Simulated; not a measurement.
# AlBH (doublet): correlated methods under varied settings at distance Al2–H3 = 1.435 Å

What do other methods and options give for AlBH (doublet) at this geometry, and how long do they take?

Computed with an electronic-structure code, Gaussian basis. Level: the settings change from run to run.

22 further runs of the same task are left out: 4 for a known fault of the program, 13 that didn't finish, 5 set aside as unsound or not needed.

## Step 1: The system

The geometry derives from a PBE0/def2-TZVP stationary point (not a proven minimum). One bond is set to the value named and the two fragments are kept rigid.

3 atoms, charge 0, spin multiplicity 2.

Atoms are counted from 1 here; the program's logs count them from 0.

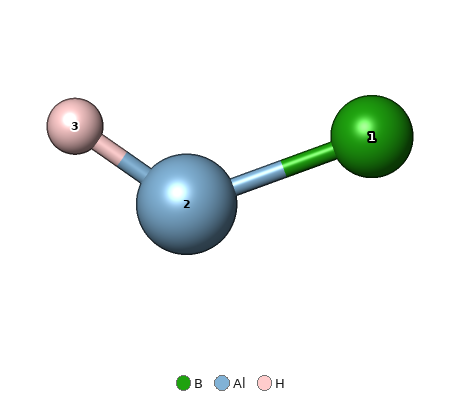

The structure; boron green, aluminium light blue, hydrogen pink; atoms are numbered from 1 in the order of the file.

## Step 2: CCSD(T)/6-31G

File in.yaml:

```yaml
crystal:
  periodic: [false, false, false]
  atoms:
    - {symbol: B, position_ang: [0.000000, -0.142034, 1.513061]}
    - {symbol: Al, position_ang: [0.000000, 0.093571, -0.550188]}
    - {symbol: H, position_ang: [0.000000, -0.981351, -1.500856]}
basis:
  gaussian: {orbitals: 6-31G}
magnetization: {spin_polarized: true, initial_magnetization: 1}
hamiltonian: {xc: {name: PBE}}
correlation: {method: ccsd_t, electrons: valence}
output: {forces: true}
```

Launch:

```sh
> dft run in.yaml --threads 1 --pin off --events-out ev --progress --plain --max-ram 2393MiB
```

The program printed:

```text
Functional definition: PBE
  name "PBE"
  cite "Perdew, Burke & Ernzerhof, Phys. Rev. Lett. 77, 3865 (1996) doi:10.1103/PhysRevLett.77.3865"
  parent pbe
  parameter kappa = 0.804
  parameter beta = 0.06672455060314922
  exchange = pbe_x(kappa = kappa, mu = beta*pi^2/3)
  correlation = pbe_c(beta = beta)
296 factors; integrals over basis functions are off by at most 1.3e-4 eV
mean field evaluation 1: about -7276.2303 eV, gradient 1.2e1 eV
mean field evaluation 2: about -7276.2272 eV, gradient 1.2e1 eV
mean field evaluation 4: about -7276.6287 eV, gradient 9.0e0 eV
mean field evaluation 8: about -7277.7157 eV, gradient 4.7e-1 eV
mean field evaluation 16: about -7277.8056 eV, gradient 1.4e-2 eV
mean field evaluation 32: about -7277.7390 eV, gradient 5.0e-2 eV
mean field evaluation 64: about -7275.1839 eV, gradient 9.1e0 eV
mean field evaluation 96: about -7277.5802 eV, gradient 1.7e-6 eV
mean field evaluation 128: about -7277.7995 eV, gradient 2.6e-1 eV
mean field evaluation 160: about -7277.2229 eV, gradient 1.7e-1 eV
mean field evaluation 192: about -7277.8055 eV, gradient 4.2e-2 eV
mean field evaluation 224: about -7277.5802 eV, gradient 2.5e-2 eV
mean field -7277.80563365 eV, -267.4544239627 hartree, gradient 2.2e-6 eV, S^2 1.347520; 16 other end points of the search recorded, 0 dependent functions left out
6 core orbitals not correlated: weight in the atoms' cores, before any rotation towards them, 1.000 or more for the frozen orbitals, at most 0.000 for the correlated occupied ones
reference -7263.79434711 eV, -266.9395186796 hartree; 4, 3 occupied and 14, 15 virtual orbitals, 296 factors
second order -1.97508831 eV of doubles, -0.28122351 eV of singles
cycle   1  -2.56272911 eV  change   -3.0e-1 eV  update   7.2e-2
cycle   2  -2.76197341 eV  change   -2.0e-1 eV  update   3.4e-2
cycle   3  -2.81233354 eV  change   -5.0e-2 eV  update   1.7e-2
cycle   4  -2.82205537 eV  change   -9.7e-3 eV  update   1.0e-2
cycle   5  -2.82688550 eV  change   -4.8e-3 eV  update   6.8e-3
cycle   6  -2.82909338 eV  change   -2.2e-3 eV  update   4.7e-3
cycle   7  -2.83080956 eV  change   -1.7e-3 eV  update   3.1e-3
cycle   8  -2.83212184 eV  change   -1.3e-3 eV  update   1.9e-3
cycle   9  -2.83197953 eV  change    1.4e-4 eV  update   1.5e-3
cycle  10  -2.83234305 eV  change   -3.6e-4 eV  update   1.3e-3
cycle  11  -2.83255322 eV  change   -2.1e-4 eV  update   1.0e-3
cycle  12  -2.83281184 eV  change   -2.6e-4 eV  update   7.9e-4
cycle  13  -2.83240568 eV  change    4.1e-4 eV  update   5.5e-4
cycle  14  -2.83238300 eV  change    2.3e-5 eV  update   3.4e-4
cycle  15  -2.83239014 eV  change   -7.1e-6 eV  update   2.0e-4
cycle  16  -2.83246832 eV  change   -7.8e-5 eV  update   1.1e-4
cycle  17  -2.83248469 eV  change   -1.6e-5 eV  update   6.6e-5
cycle  18  -2.83245359 eV  change    3.1e-5 eV  update   3.6e-5
cycle  19  -2.83244425 eV  change    9.3e-6 eV  update   2.0e-5
cycle  20  -2.83244491 eV  change   -6.6e-7 eV  update   1.2e-5
cycle  21  -2.83244409 eV  change    8.3e-7 eV  update   7.4e-6
cycle  22  -2.83244137 eV  change    2.7e-6 eV  update   4.8e-6
cycle  23  -2.83243922 eV  change    2.1e-6 eV  update   3.2e-6
cycle  24  -2.83243829 eV  change    9.3e-7 eV  update   2.5e-6
cycle  25  -2.83243765 eV  change    6.4e-7 eV  update   1.9e-6
cycle  26  -2.83243752 eV  change    1.3e-7 eV  update   1.4e-6
cycle  27  -2.83243702 eV  change    5.1e-7 eV  update   1.1e-6
cycle  28  -2.83243699 eV  change    2.7e-8 eV  update   8.0e-7
cycle  29  -2.83243690 eV  change    8.8e-8 eV  update   5.5e-7
cycle  30  -2.83243694 eV  change   -3.4e-8 eV  update   3.6e-7
cycle  31  -2.83243694 eV  change    1.1e-9 eV  update   1.9e-7
cycle  32  -2.83243701 eV  change   -7.7e-8 eV  update   1.3e-7
cycle  33  -2.83243706 eV  change   -4.8e-8 eV  update   7.8e-8
cycle  34  -2.83243712 eV  change   -6.1e-8 eV  update   5.3e-8
perturbative correction -0.10685220 eV, -0.0039267459 hartree
the calculation of the forces begins
Total energy: -7266.73363643 eV, -267.0475355699 hartree
Atom 0 at     0.000000    -0.142034     1.513061 Å, force    -0.000000    -0.124327     0.670040 eV/Å
Atom 1 at     0.000000     0.093571    -0.550188 Å, force     0.000000     2.814306     1.617221 eV/Å
Atom 2 at     0.000000    -0.981351    -1.500856 Å, force    -0.000000    -2.689980    -2.287261 eV/Å
Dipole moment:    -0.000000     0.091748    -0.148164 e Å
```

Run time: 6.5 s. Hardware: 1 thread of Arm Neoverse V2, shared host.

From the report: ⟨S²⟩ of the determinant 1.348 (pure doublet: 0.75); correlation -2.9393 eV; T1 0.037; largest double amplitude 0.13. The determinant is far from a pure spin state, so its energy mixes those of several spin states (harmless only where they are near-degenerate, as at dissociation). The orbitals are Kohn-Sham ones, so correlation energy and T1 don't compare with those on Hartree-Fock orbitals.

## Step 3: BCCD(T)/6-31G

in.yaml, as its differences from that of step 2:

```diff
@@ -9,4 +9,5 @@
 magnetization: {spin_polarized: true, initial_magnetization: 1}
-hamiltonian: {xc: {name: PBE}}
-correlation: {method: ccsd_t, electrons: valence}
+hamiltonian: {xc: {name: r2SCAN}}
+correlation: {method: bccd_t, electrons: all, diis_vectors: 2}
+accuracy: high
 output: {forces: true}
```

Launched as before.

The program printed:

```text
Functional definition: r2SCAN
  name "r2SCAN"
  cite "Furness, Kaplan, Ning, Perdew & Sun, J. Phys. Chem. Lett. 11, 8208 (2020) doi:10.1021/acs.jpclett.0c02405"
  cite "Furness, Kaplan, Ning, Perdew & Sun, J. Phys. Chem. Lett. 11, 9248 (2020) doi:10.1021/acs.jpclett.0c03077"
  parent r2scan
  parameter k0 = 0.174
  parameter k1 = 0.065
  parameter a1 = 4.9479
  exchange = r2scan_x(k0 = k0, k1 = k1, a1 = a1)
  correlation = r2scan_c
532 factors; integrals over basis functions are off by at most 3.7e-9 eV
mean field evaluation 1: about -7280.2711 eV, gradient 8.9e0 eV
mean field evaluation 2: about -7280.2682 eV, gradient 8.9e0 eV
mean field evaluation 4: about -7280.7493 eV, gradient 5.7e0 eV
mean field evaluation 8: about -7281.1580 eV, gradient 1.1e0 eV
mean field evaluation 16: about -7281.5477 eV, gradient 3.7e-5 eV
mean field evaluation 32: about -7281.4038 eV, gradient 1.5e-2 eV
mean field evaluation 64: about -7281.5477 eV, gradient 2.1e-3 eV
mean field evaluation 96: about -7281.1431 eV, gradient 8.2e-3 eV
mean field evaluation 128: about -7281.3220 eV, gradient 7.1e-1 eV
mean field evaluation 160: about -7281.1431 eV, gradient 8.2e-3 eV
mean field evaluation 192: about -7278.6778 eV, gradient 7.0e0 eV
mean field -7281.54772437 eV, -267.5919432601 hartree, gradient 2.9e-8 eV, S^2 1.520737; 16 other end points of the search recorded, 0 dependent functions left out
reference -7264.17390972 eV, -266.9534673483 hartree; 10, 9 occupied and 14, 15 virtual orbitals, 532 factors
second order -1.85838856 eV of doubles, -0.22025633 eV of singles
cycle   1  -2.39741565 eV  change   -3.2e-1 eV  update   6.7e-2
cycle   2  -2.58796515 eV  change   -1.9e-1 eV  update   3.3e-2
cycle   3  -2.62733399 eV  change   -3.9e-2 eV  update   1.8e-2
cycle   4  -2.64483205 eV  change   -1.7e-2 eV  update   1.2e-2
cycle   5  -2.65559070 eV  change   -1.1e-2 eV  update   9.4e-3
cycle   6  -2.66085666 eV  change   -5.3e-3 eV  update   6.9e-3
cycle   7  -2.66278511 eV  change   -1.9e-3 eV  update   5.2e-3
cycle   8  -2.66335256 eV  change   -5.7e-4 eV  update   3.7e-3
cycle   9  -2.66267793 eV  change    6.7e-4 eV  update   2.9e-3
cycle  10  -2.66246452 eV  change    2.1e-4 eV  update   2.4e-3
cycle  11  -2.66210180 eV  change    3.6e-4 eV  update   2.1e-3
cycle  12  -2.66205530 eV  change    4.6e-5 eV  update   1.9e-3
cycle  13  -2.66189429 eV  change    1.6e-4 eV  update   1.7e-3
cycle  14  -2.66191989 eV  change   -2.6e-5 eV  update   1.4e-3
cycle  15  -2.66164508 eV  change    2.7e-4 eV  update   1.1e-3
cycle  16  -2.66143118 eV  change    2.1e-4 eV  update   8.7e-4
cycle  17  -2.66106388 eV  change    3.7e-4 eV  update   6.5e-4
cycle  18  -2.66081607 eV  change    2.5e-4 eV  update   5.0e-4
cycle  19  -2.66059626 eV  change    2.2e-4 eV  update   4.0e-4
cycle  20  -2.66049828 eV  change    9.8e-5 eV  update   3.3e-4
cycle  21  -2.66041583 eV  change    8.2e-5 eV  update   2.8e-4
cycle  22  -2.66039496 eV  change    2.1e-5 eV  update   2.6e-4
cycle  23  -2.66037126 eV  change    2.4e-5 eV  update   2.4e-4
cycle  24  -2.66037794 eV  change   -6.7e-6 eV  update   2.2e-4
cycle  25  -2.66038095 eV  change   -3.0e-6 eV  update   2.1e-4
cycle  26  -2.66044153 eV  change   -6.1e-5 eV  update   2.0e-4
cycle  27  -2.66053621 eV  change   -9.5e-5 eV  update   1.7e-4
cycle  28  -2.66053767 eV  change   -1.5e-6 eV  update   1.1e-4
cycle  29  -2.66053556 eV  change    2.1e-6 eV  update   9.6e-5
cycle  30  -2.66054442 eV  change   -8.9e-6 eV  update   3.7e-5
cycle  31  -2.66054275 eV  change    1.7e-6 eV  update   2.9e-5
cycle  32  -2.66054505 eV  change   -2.3e-6 eV  update   2.5e-5
cycle  33  -2.66054316 eV  change    1.9e-6 eV  update   2.0e-5
cycle  34  -2.66053898 eV  change    4.2e-6 eV  update   1.8e-5
cycle  35  -2.66052915 eV  change    9.8e-6 eV  update   1.4e-5
cycle  36  -2.66052606 eV  change    3.1e-6 eV  update   1.0e-5
cycle  37  -2.66052475 eV  change    1.3e-6 eV  update   8.8e-6
cycle  38  -2.66052012 eV  change    4.6e-6 eV  update   8.4e-6
cycle  39  -2.66051772 eV  change    2.4e-6 eV  update   6.2e-6
cycle  40  -2.66051777 eV  change   -5.0e-8 eV  update   5.1e-6
cycle  41  -2.66051718 eV  change    5.9e-7 eV  update   4.3e-6
cycle  42  -2.66051764 eV  change   -4.6e-7 eV  update   3.3e-6
cycle  43  -2.66051838 eV  change   -7.5e-7 eV  update   2.8e-6
cycle  44  -2.66051986 eV  change   -1.5e-6 eV  update   2.2e-6
cycle  45  -2.66052034 eV  change   -4.8e-7 eV  update   1.5e-6
cycle  46  -2.66052052 eV  change   -1.9e-7 eV  update   1.3e-6
cycle  47  -2.66052081 eV  change   -2.9e-7 eV  update   1.2e-6
cycle  48  -2.66052123 eV  change   -4.2e-7 eV  update   1.0e-6
cycle  49  -2.66052135 eV  change   -1.2e-7 eV  update   8.7e-7
cycle  50  -2.66052166 eV  change   -3.0e-7 eV  update   8.0e-7
cycle  51  -2.66052189 eV  change   -2.3e-7 eV  update   7.0e-7
cycle  52  -2.66052203 eV  change   -1.5e-7 eV  update   6.1e-7
cycle  53  -2.66052196 eV  change    7.5e-8 eV  update   4.8e-7
cycle  54  -2.66052198 eV  change   -2.3e-8 eV  update   3.1e-7
cycle  55  -2.66052191 eV  change    6.8e-8 eV  update   2.3e-7
cycle  56  -2.66052183 eV  change    8.3e-8 eV  update   2.0e-7
cycle  57  -2.66052169 eV  change    1.4e-7 eV  update   1.6e-7
cycle  58  -2.66052165 eV  change    3.5e-8 eV  update   1.3e-7
cycle  59  -2.66052161 eV  change    3.7e-8 eV  update   1.2e-7
cycle  60  -2.66052159 eV  change    2.5e-8 eV  update   1.1e-7
cycle  61  -2.66052156 eV  change    3.3e-8 eV  update   1.1e-7
cycle  62  -2.66052154 eV  change    1.3e-8 eV  update   9.7e-8
cycle  63  -2.66052151 eV  change    3.6e-8 eV  update   8.2e-8
cycle  64  -2.66052149 eV  change    1.4e-8 eV  update   6.6e-8
cycle  65  -2.66052149 eV  change    4.2e-9 eV  update   5.5e-8
cycle  66  -2.66052150 eV  change   -1.4e-8 eV  update   4.7e-8
cycle  67  -2.66052151 eV  change   -4.6e-9 eV  update   2.9e-8
cycle  68  -2.66052152 eV  change   -8.1e-9 eV  update   2.3e-8
cycle  69  -2.66052152 eV  change   -5.3e-9 eV  update   2.0e-8
cycle  70  -2.66052153 eV  change   -1.1e-8 eV  update   1.9e-8
cycle  71  -2.66052154 eV  change   -5.3e-9 eV  update   1.7e-8
cycle  72  -2.66052154 eV  change   -6.3e-9 eV  update   1.5e-8
cycle  73  -2.66052155 eV  change   -4.6e-9 eV  update   1.4e-8
cycle  74  -2.66052155 eV  change   -2.6e-9 eV  update   1.3e-8
cycle  75  -2.66052155 eV  change   -1.3e-9 eV  update   1.2e-8
cycle  76  -2.66052156 eV  change   -2.9e-9 eV  update   9.6e-9
cycle  77  -2.66052156 eV  change  -4.9e-10 eV  update   6.9e-9
cycle  78  -2.66052156 eV  change  -1.6e-10 eV  update   5.5e-9
cycle  79  -2.66052156 eV  change    1.2e-9 eV  update   4.7e-9
cycle  80  -2.66052155 eV  change   7.8e-10 eV  update   3.4e-9
cycle  81  -2.66052155 eV  change    1.0e-9 eV  update   2.7e-9
cycle  82  -2.66052155 eV  change   6.4e-10 eV  update   2.4e-9
cycle  83  -2.66052155 eV  change   7.2e-10 eV  update   2.3e-9
perturbative correction -0.10020317 eV, -0.0036823985 hartree
the calculation of the forces begins
Total energy: -7266.93463444 eV, -267.0549221104 hartree
Atom 0 at     0.000000    -0.142034     1.513061 Å, force     0.000000    -0.120633     0.654849 eV/Å
Atom 1 at     0.000000     0.093571    -0.550188 Å, force    -0.000000     2.810756     1.636298 eV/Å
Atom 2 at     0.000000    -0.981351    -1.500856 Å, force     0.000000    -2.690123    -2.291147 eV/Å
Dipole moment:    -0.000000     0.091900    -0.149715 e Å
```

Wall time 36 s (1 thread of Arm Neoverse V2, shared host).

From the report: ⟨S²⟩ of the determinant 1.521 (pure doublet: 0.75); correlation -2.7607 eV; largest double amplitude 0.12. The determinant is far from a pure spin state, so its energy mixes those of several spin states (harmless only where they are near-degenerate, as at dissociation).

## Step 4: MRCISD+Q(relaxed)(1,5)/6-31G

File in.yaml:

```yaml
crystal:
  periodic: [false, false, false]
  atoms:
    - {symbol: B, position_ang: [0.000000, -0.142034, 1.513061]}
    - {symbol: Al, position_ang: [0.000000, 0.093571, -0.550188]}
    - {symbol: H, position_ang: [0.000000, -0.981351, -1.500856]}
basis:
  gaussian: {orbitals: 6-31G}
magnetization: {spin_polarized: false, initial_magnetization: 1}
correlation: {method: fic_mrcisd_q_relaxed, electrons: outside_noble_gas, active_space: {window: {electrons: 1, orbitals: 5}}}
scf: {lower_state_search: off}
```

The command is unchanged.

The program printed:

```text
Functional definition: HF
  name "HF"
  cite "Fock, Z. Phys. 61, 126 (1930) doi:10.1007/BF01340294"
  parent pbe
  exchange = exact_x
  correlation = 0
these checks for a lower state are left out or cut short: stability, starts, cluster_reference, orbital_swaps, neighbouring_geometries, increment
296 factors; integrals over basis functions are off by at most 1.3e-4 eV
mean field evaluation 1: about -7262.5840 eV, gradient 8.4e0 eV
mean field evaluation 2: about -7262.6044 eV, gradient 8.5e0 eV
mean field evaluation 4: about -7263.3714 eV, gradient 1.4e0 eV
mean field evaluation 8: about -7263.4023 eV, gradient 2.4e-1 eV
mean field evaluation 16: about -7263.4095 eV, gradient 2.6e-6 eV
mean field -7263.40949920 eV, -266.9253757799 hartree, gradient 2.6e-6 eV, S^2 0.750000; 0 other end points of the search recorded, 0 dependent functions left out
reference -7263.40949920 eV, -266.9253757799 hartree; 10, 9 occupied and 14, 15 virtual orbitals, 296 factors
state -7263.71842895 eV, -266.9367287387 hartree
contracted CI cycle   1: correlation 0.00000000 eV, 0.0000000000 hartree, residual 8.83e0 eV
contracted CI cycle   2: correlation -2.37055246 eV, -0.0871161962 hartree, residual 2.32e0 eV
contracted CI cycle   3: correlation -2.62572825 eV, -0.0964937334 hartree, residual 1.10e0 eV
contracted CI cycle   4: correlation -2.67597219 eV, -0.0983401640 hartree, residual 4.87e-1 eV
contracted CI cycle   5: correlation -2.68615829 eV, -0.0987144966 hartree, residual 2.52e-1 eV
contracted CI cycle   6: correlation -2.68917281 eV, -0.0988252779 hartree, residual 1.21e-1 eV
contracted CI cycle   7: correlation -2.68984244 eV, -0.0988498864 hartree, residual 5.97e-2 eV
contracted CI cycle   8: correlation -2.69000646 eV, -0.0988559139 hartree, residual 2.92e-2 eV
contracted CI cycle   9: correlation -2.69005067 eV, -0.0988575389 hartree, residual 1.53e-2 eV
contracted CI cycle  10: correlation -2.69006507 eV, -0.0988580681 hartree, residual 8.90e-3 eV
contracted CI cycle  11: correlation -2.69006914 eV, -0.0988582174 hartree, residual 4.76e-3 eV
contracted CI cycle  12: correlation -2.69007023 eV, -0.0988582575 hartree, residual 2.41e-3 eV
contracted CI cycle  13: correlation -2.69007053 eV, -0.0988582685 hartree, residual 1.15e-3 eV
state -7263.71842895 eV, -266.9367287387 hartree; corrected -7266.82125266 eV, -267.0507554068 hartree
WARN: 4 active orbitals are nearly empty or full. The corrections depend on them more than the energy does, and are more stable in an active space without them
Total energy: -7266.82125266 eV, -267.0507554068 hartree
Checks for a lower state left out: stability, starts, cluster_reference, orbital_swaps, neighbouring_geometries, increment
```

Wall time 0.69 s (1 thread of Arm Neoverse V2, shared host).

From the report: 3 determinants; active occupations 1.00, 0.00, 0.00, 0.00, 0.00. The report marks this result as in doubt.

[end of part 1 of 2]
